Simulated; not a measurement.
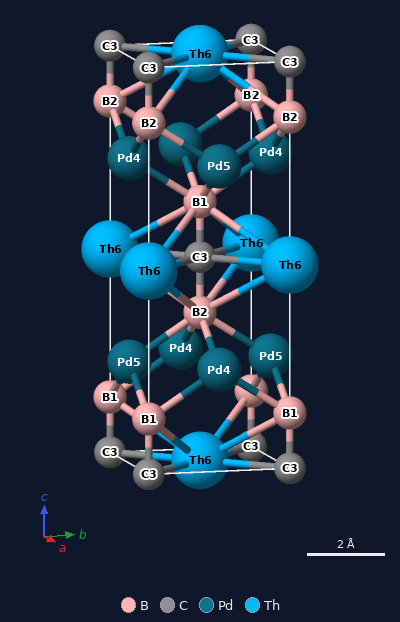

Fig. 1: The starting structure (ball-and-stick view of the cell 2 times as large as that of the calculation, set on its symmetry axes, seen slightly off an axis; atoms are numbered from 1 in the order of the input).

# Run report: ThPd$_{2}$B$_{2}$C, geometry relaxation (part 1 of 2)

The run: geometry relaxation of ThPd$_{2}$B$_{2}$C (6 atoms in the cell). Method and program: DFT PBE, scalar-relativistic, plane waves, PAW, no spin polarisation.

The structure derives from a Materials Project entry. It belongs to a series of runs on one base structure; here: volume 13.303 Å³/atom. Figures and captions count atoms from 1; the log counts them from 0 in places.

The input:
```yaml
crystal:
  lattice:
    - [-1.9214064117, 1.9214064117, 5.405016293]
    - [1.9214064117, -1.9214064117, 5.405016293]
    - [1.9214064117, 1.9214064117, -5.405016293]
  atoms:
    - { symbol: B, position: [0.1360462229, 0.1360462229, 0.0] }
    - { symbol: B, position: [0.8639537771, 0.8639537771, 0.0] }
    - { symbol: C, position: [0.0, 0.0, 0.0] }
    - { symbol: Pd, position: [0.75, 0.25, 0.5] }
    - { symbol: Pd, position: [0.25, 0.75, 0.5] }
    - { symbol: Th, position: [0.5, 0.5, 0.0] }
basis:
  ecutwfc: 420
  ecutrho_ratio: 4
kpoints:
  mp_grid: { grid: [6, 6, 6] }
hamiltonian:
  xc: pbe
scf:
  occupations: { method: gaussian, width: 0.05 }
output:
  forces: true
  stress: true
  eigenvalues: true
relax:
  f_tol: 0.04
  max_steps: 40
  cell: { stress_tol: 0.4, fix: [volume] }
```

Run as:
```bash
dft run input.yaml --threads 8 --pin off --max-ram 12288MiB --backend cpu --events-out ev --progress --plain --runs-dir out
```

What the program printed:
```
basis.fft_grid_basis auto: the FFT boxes are laid along the combinations [[1, 0, 1], [0, 1, 1], [0, 0, 1]] of the cell's own vectors, 3.843, 3.843 and 6.050 Å long. The dense box has 27×27×45 points. Along the cell's own vectors, as sized, it would have 45×45×45, 2.78 times as many. Of the 16 symmetry operations that the crystal satisfies within crystal.symmetry.tolerance (time reversal apart; of a slab, those that keep its plane) the dense box along the cell's own vectors carries 16, and the one as laid loses 12 of those. basis.fft_grid_basis: typed keeps the cell's own vectors: state it where this run's energies or levels are differenced outside the engine with another run's, or held beside a run that keeps those vectors.
Engine: dft, aarch64-unknown-linux-gnu
Pseudopotentials: kind: paw
Pseudopotential: B, paw, valence charge 3, recommended cutoff 420 eV (normal), B.paw
Pseudopotential: C, paw, valence charge 4, recommended cutoff 420 eV (normal), C.paw
Pseudopotential: Pd, paw, valence charge 18, recommended cutoff 420 eV (normal), Pd.paw
Pseudopotential: Th, paw, valence charge 12, recommended cutoff 420 eV (normal), Th.paw
Functional definition: PBE
  parameter kappa = 0.804
  parameter beta = 0.06672455060314922
  exchange = pbe_x(kappa = kappa, mu = beta*pi^2/3)
  correlation = pbe_c(beta = beta)
Crystal: 6 atoms, lattice volume = 79.817 Å³
Basis set: ecut = 420 eV, 1567 PW (Γ), FFT grids on a1+a3, a2+a3, a3, exchange–correlation on 54×54×90 points (8 copies of the dense FFT grid, shifted against one another)
Bands: 35, of which v1, the nominal top of the filled ones, is band 29 counted from 1 (28 counted from 0)
Symmetry: 16 space group operations
Space group: I4/mmm (ITA 139), of the structure as read, at distance tolerance 4.3e-5 Å
k-points: 30 of 216
Non-local potential: B, projectors of the file, l = 0: 2, l = 1: 2, l = 2: 1
Non-local potential: C, projectors of the file, l = 0: 2, l = 1: 2, l = 2: 1
Non-local potential: Pd, projectors of the file, l = 0: 2, l = 1: 2, l = 2: 2, l = 3: 1
Non-local potential: Th, projectors of the file, l = 0: 3, l = 1: 2, l = 2: 2, l = 3: 3
PAW form: soft (Blöchl's): semilocal exchange-correlation on the pseudo side does not see the compensation charge
PAW one-centre angular grid: B, 110 points (default); XC on 64 Gauss nodes
PAW one-centre angular grid: C, 110 points (default); XC on 64 Gauss nodes
PAW one-centre angular grid: Pd, 590 points (default); XC on 64 Gauss nodes
PAW one-centre angular grid: Th, 590 points (default); XC on 64 Gauss nodes
Initial density: superposition of atomic densities (neutral atoms: chi_scale 0, normalization atom), corrected by the library's trained network
Initial wavefunctions: pseudopotential atomic-orbital guess
Functional: x = pbe(κ = 0.804, μ = 0.2195149727645171), c = pbe(β = 0.06672455060314922)
SCF iter   1: F=—  HF=-27745.168912 eV  |F-HF|=—  |Δ(HF+E_count)|=         —  Δρ=4.05e-3  dr2=1.31e-2  ethr=1.77e-3  ⟨swp⟩=5.3  Hψ=3930  notcnv=0
preconditioner: auto → Kerker (q_TF=auto, 2.587 Å⁻¹)  [metal: Δε(μ)=0.028 eV  Ē_g=8.245 eV  σ=0.050 eV  W_gap=0.30  n_scr=24 (ndim 8)  ℏωp=26.3 eV  f_vac=0.000  D(μ)=3.92/eV (n_scr^D=32)]
SCF iter   2: F=—  HF=-27745.169006 eV  |F-HF|=—  |Δ(HF+E_count)|=   9.37e-5  Δρ=2.25e-3  dr2=5.68e-3  ethr=2.25e-5  ⟨swp⟩=2.0  Hψ=1683  notcnv=0  defer=5
SCF iter   3: F=—  HF=-27745.169205 eV  |F-HF|=—  |Δ(HF+E_count)|=   1.99e-4  Δρ=1.61e-3  dr2=2.07e-3  ethr=9.80e-6  ⟨swp⟩=2.0  Hψ=1332  notcnv=0  defer=6
SCF iter   4: F=—  HF=-27745.168895 eV  |F-HF|=—  |Δ(HF+E_count)|=   3.10e-4  Δρ=2.67e-4  dr2=1.11e-4  ethr=3.58e-6  ⟨swp⟩=2.0  Hψ=1392  notcnv=0  defer=5
SCF iter   5: F=—  HF=-27745.168881 eV  |F-HF|=—  |Δ(HF+E_count)|=   1.41e-5  Δρ=8.89e-5  dr2=1.11e-5  ethr=1.91e-7  ⟨swp⟩=2.6  Hψ=1559  notcnv=0  defer=5
SCF iter   6: F=—  HF=-27745.168878 eV  |F-HF|=—  |Δ(HF+E_count)|=   2.88e-6  Δρ=2.57e-5  dr2=7.85e-7  ethr=1.92e-8  ⟨swp⟩=2.0  Hψ=1444  notcnv=0  defer=5
SCF iter   7: F=-27745.168878 eV  HF=-27745.168878 eV  |F-HF|=1.02e-8  |Δ(HF+E_count)|=   8.54e-8  Δρ=5.74e-6  dr2=3.10e-8  ethr=1.72e-10  ⟨swp⟩=8.1  Hψ=4881  notcnv=0
SCF 1 converged in 7 iterations: F = -27745.168878 eV  dr2 = 3.10e-8
  greatest PAW one-centre occupation: 0.999 electrons in one spin orbital (limit 2), on the Pd atom at site 4 (counted from 0), in its partial waves of l = 0
relax step   1: F+E_penalty+E_count = -27745.16887816 eV  Δ(F+E_penalty+E_count) = +0.000e0 eV  max|allowed force component| = 3.481e-1 eV/Å  Δτ_max = 0.0000 Å  P = +0.418 GPa  Ω = 79.817 Å³  fix = [volume]  reactions: volume +0.418 GPa  (7 SCF iters, dr2 threshold 1.00e-7 eV, accepted)
Initial density: handed on by an earlier stage of this run
Initial wavefunctions: those handed on with the density
iter 1 solved again at ethr=2.69e-6 eV; its pass at ethr=3.10e-3 eV (dr2=1.56e-3 eV) is discarded
SCF iter   1: F=—  HF=-27745.172426 eV  |F-HF|=—  |Δ(HF+E_count)|=         —  Δρ=1.28e-3  dr2=1.43e-3  ethr=2.69e-6  ⟨swp⟩=1.6  Hψ=4330  notcnv=0
preconditioner: auto → Kerker (q_TF=auto, 2.587 Å⁻¹)  [metal: Δε(μ)=0.001 eV  Ē_g=8.264 eV  σ=0.050 eV  W_gap=0.01  n_scr=24 (ndim 8)  ℏωp=26.3 eV  f_vac=0.000  D(μ)=4.84/eV (n_scr^D=44)]
SCF iter   2: F=—  HF=-27745.172166 eV  |F-HF|=—  |Δ(HF+E_count)|=   2.61e-4  Δρ=6.15e-4  dr2=3.32e-4  ethr=2.47e-6  ⟨swp⟩=2.0  Hψ=1517  notcnv=0
SCF iter   3: F=—  HF=-27745.172085 eV  |F-HF|=—  |Δ(HF+E_count)|=   8.10e-5  Δρ=9.95e-5  dr2=1.15e-5  ethr=5.72e-7  ⟨swp⟩=2.0  Hψ=1552  notcnv=0
SCF iter   4: F=—  HF=-27745.172082 eV  |F-HF|=—  |Δ(HF+E_count)|=   2.72e-6  Δρ=2.21e-5  dr2=1.18e-6  ethr=1.99e-8  ⟨swp⟩=2.0  Hψ=1544  notcnv=0
iter 5 did not close the SCF: its close was put off for the readings that it lacked (scf_convergence_deferred on its scf_iter line)
SCF iter   5: F=-27745.172082 eV  HF=-27745.172082 eV  |F-HF|=4.27e-8  |Δ(HF+E_count)|=   1.56e-7  Δρ=9.08e-6  dr2=6.86e-8  ethr=2.03e-9  ⟨swp⟩=2.1  Hψ=1364  notcnv=0
SCF iter   6: F=-27745.172082 eV  HF=-27745.172082 eV  |F-HF|=3.15e-9  |Δ(HF+E_count)|=   1.77e-8  Δρ=2.33e-6  dr2=5.35e-9  ethr=1.18e-10  ⟨swp⟩=2.6  Hψ=3609  notcnv=0
SCF 2 converged in 6 iterations: F = -27745.172082 eV  dr2 = 5.35e-9
relax step   2: F+E_penalty+E_count = -27745.17208172 eV  Δ(F+E_penalty+E_count) = -3.204e-3 eV  max|allowed force component| = 1.934e-1 eV/Å  Δτ_max = 0.0068 Å  P = +0.222 GPa  Ω = 79.817 Å³  energy of the carried Pulay correction = +3.390e-15 eV  fix = [volume]  reactions: volume +0.222 GPa  (6 SCF iters, dr2 threshold 6.00e-7 eV, accepted)
iter 1 solved again at ethr=4.61e-6 eV; its pass at ethr=3.10e-3 eV (dr2=2.67e-3 eV) is discarded
SCF iter   1: F=—  HF=-27745.174076 eV  |F-HF|=—  |Δ(HF+E_count)|=         —  Δρ=1.56e-3  dr2=2.40e-3  ethr=4.61e-6  ⟨swp⟩=2.4  Hψ=4897  notcnv=0
preconditioner: auto → Kerker (q_TF=auto, 2.587 Å⁻¹)  [metal: Δε(μ)=0.009 eV  Ē_g=8.266 eV  σ=0.050 eV  W_gap=0.10  n_scr=32 (ndim 8)  ℏωp=26.3 eV  f_vac=0.000  D(μ)=5.02/eV (n_scr^D=52)]
SCF iter   2: F=—  HF=-27745.173663 eV  |F-HF|=—  |Δ(HF+E_count)|=   4.13e-4  Δρ=7.40e-4  dr2=5.92e-4  ethr=4.13e-6  ⟨swp⟩=2.0  Hψ=1512  notcnv=0
SCF iter   3: F=—  HF=-27745.173543 eV  |F-HF|=—  |Δ(HF+E_count)|=   1.19e-4  Δρ=1.35e-4  dr2=2.93e-5  ethr=1.02e-6  ⟨swp⟩=2.0  Hψ=1544  notcnv=0
SCF iter   4: F=—  HF=-27745.173537 eV  |F-HF|=—  |Δ(HF+E_count)|=   6.80e-6  Δρ=3.33e-5  dr2=2.54e-6  ethr=5.06e-8  ⟨swp⟩=2.0  Hψ=1553  notcnv=0
iter 5 did not close the SCF: its close was put off for the readings that it lacked (scf_convergence_deferred on its scf_iter line)
SCF iter   5: F=-27745.173536 eV  HF=-27745.173536 eV  |F-HF|=8.93e-8  |Δ(HF+E_count)|=   3.56e-7  Δρ=1.47e-5  dr2=1.56e-7  ethr=4.38e-9  ⟨swp⟩=2.1  Hψ=1382  notcnv=0
SCF iter   6: F=-27745.173536 eV  HF=-27745.173536 eV  |F-HF|=2.11e-9  |Δ(HF+E_count)|=   3.53e-8  Δρ=2.78e-6  dr2=6.32e-9  ethr=2.68e-10  ⟨swp⟩=2.9  Hψ=3721  notcnv=0
SCF 3 converged in 6 iterations: F = -27745.173536 eV  dr2 = 6.32e-9
relax step   3: F+E_penalty+E_count = -27745.17353626 eV  Δ(F+E_penalty+E_count) = -1.455e-3 eV  max|allowed force component| = 9.192e-4 eV/Å  Δτ_max = 0.0094 Å  P = +0.005 GPa  Ω = 79.817 Å³  energy of the carried Pulay correction = +2.456e-17 eV  fix = [volume]  reactions: volume +0.005 GPa  (6 SCF iters, dr2 threshold 6.00e-7 eV, accepted)
Initial wavefunctions: pseudopotential atomic-orbital guess (no wavefunctions were taken with the density)
iter 1 solved again at ethr=3.58e-8 eV; its pass at ethr=3.10e-3 eV (dr2=2.08e-5 eV) is discarded
SCF iter   1: F=—  HF=-27745.173510 eV  |F-HF|=—  |Δ(HF+E_count)|=         —  Δρ=8.25e-6  dr2=1.27e-8  ethr=3.58e-8  ⟨swp⟩=4.0  Hψ=7379  notcnv=0
preconditioner: auto → Kerker (q_TF=auto, 2.587 Å⁻¹)  [metal: Δε(μ)=0.008 eV  Ē_g=8.270 eV  σ=0.050 eV  W_gap=0.09  n_scr=32 (ndim 8)  ℏωp=26.3 eV  f_vac=0.000  D(μ)=5.06/eV (n_scr^D=52)]
SCF iter   2: F=—  HF=-27745.173508 eV  |F-HF|=—  |Δ(HF+E_count)|=   2.11e-6  Δρ=4.32e-6  dr2=3.68e-9  ethr=2.19e-11  ⟨swp⟩=3.1  Hψ=2223  notcnv=0
iter 3 did not close the SCF: its close was put off for the readings that it lacked (scf_convergence_deferred on its scf_iter line)
SCF iter   3: F=-27745.173508 eV  HF=-27745.173508 eV  |F-HF|=2.66e-10  |Δ(HF+E_count)|=   6.01e-9  Δρ=9.91e-7  dr2=7.07e-10  ethr=6.34e-12  ⟨swp⟩=2.0  Hψ=1531  notcnv=0
iter 4 did not close the SCF: its close was put off for the readings that it lacked (scf_convergence_deferred on its scf_iter line)
SCF iter   4: F=-27745.173508 eV  HF=-27745.173508 eV  |F-HF|=1.82e-11  |Δ(HF+E_count)|=  7.64e-11  Δρ=2.94e-7  dr2=7.93e-11  ethr=1.22e-12  ⟨swp⟩=2.1  Hψ=1581  notcnv=0
iter 5 did not close the SCF: its close was put off for the readings that it lacked (scf_convergence_deferred on its scf_iter line)
SCF iter   5: F=-27745.173508 eV  HF=-27745.173508 eV  |F-HF|=0.00e0  |Δ(HF+E_count)|=  1.09e-11  Δρ=5.56e-8  dr2=2.23e-12  ethr=1.00e-12  ⟨swp⟩=1.0  Hψ=1050  notcnv=0
iter 6 did not close the SCF: its close was put off for the readings that it lacked (scf_convergence_deferred on its scf_iter line)
SCF iter   6: F=-27745.173508 eV  HF=-27745.173508 eV  |F-HF|=7.28e-12  |Δ(HF+E_count)|=  7.28e-12  Δρ=1.21e-8  dr2=1.96e-13  ethr=1.00e-12  ⟨swp⟩=1.0  Hψ=1050  notcnv=0
SCF iter   7: F=-27745.173508 eV  HF=-27745.173508 eV  |F-HF|=1.46e-11  |Δ(HF+E_count)|=    0.00e0  Δρ=4.55e-9  dr2=1.85e-14  ethr=1.00e-12  ⟨swp⟩=1.8  Hψ=2596  notcnv=0
SCF 4 converged in 7 iterations: F = -27745.173508 eV  dr2 = 1.85e-14
relax step   4: F+E_penalty+E_count = -27745.17350785 eV  Δ(F+E_penalty+E_count) = +2.841e-5 eV  max|allowed force component| = 1.014e-3 eV/Å  Δτ_max = 0.0000 Å  P = +0.005 GPa  Ω = 79.817 Å³  fix = [volume]  reactions: volume +0.005 GPa  stress off target by 4.66e-2 GPa on what of the cell is left free  SCF on the basis re-selected at this cell (its energy is not comparable with the rows above)  (7 SCF iters)
```

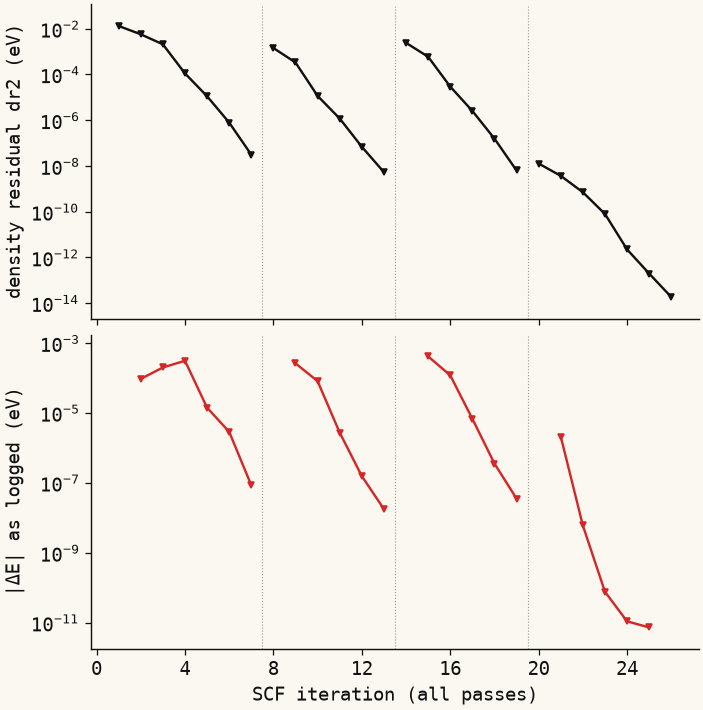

Fig. 2: Convergence of the self-consistent field: density residual dr2 and size of the energy change against the SCF iteration. The dotted lines part the SCF passes of the relaxation: geometry steps, rejected trials and re-solves on a re-selected basis. The passes take 7, 6, 6 and 7 iterations.

Time and hardware: the PBE fixed-volume relaxation behind this (6 atoms in its input) took 3.2 s (wall time) on 8 threads of Arm Neoverse V2, with a peak memory of 0.55 GiB. The host was shared, so the time is rough. The program was a development build.
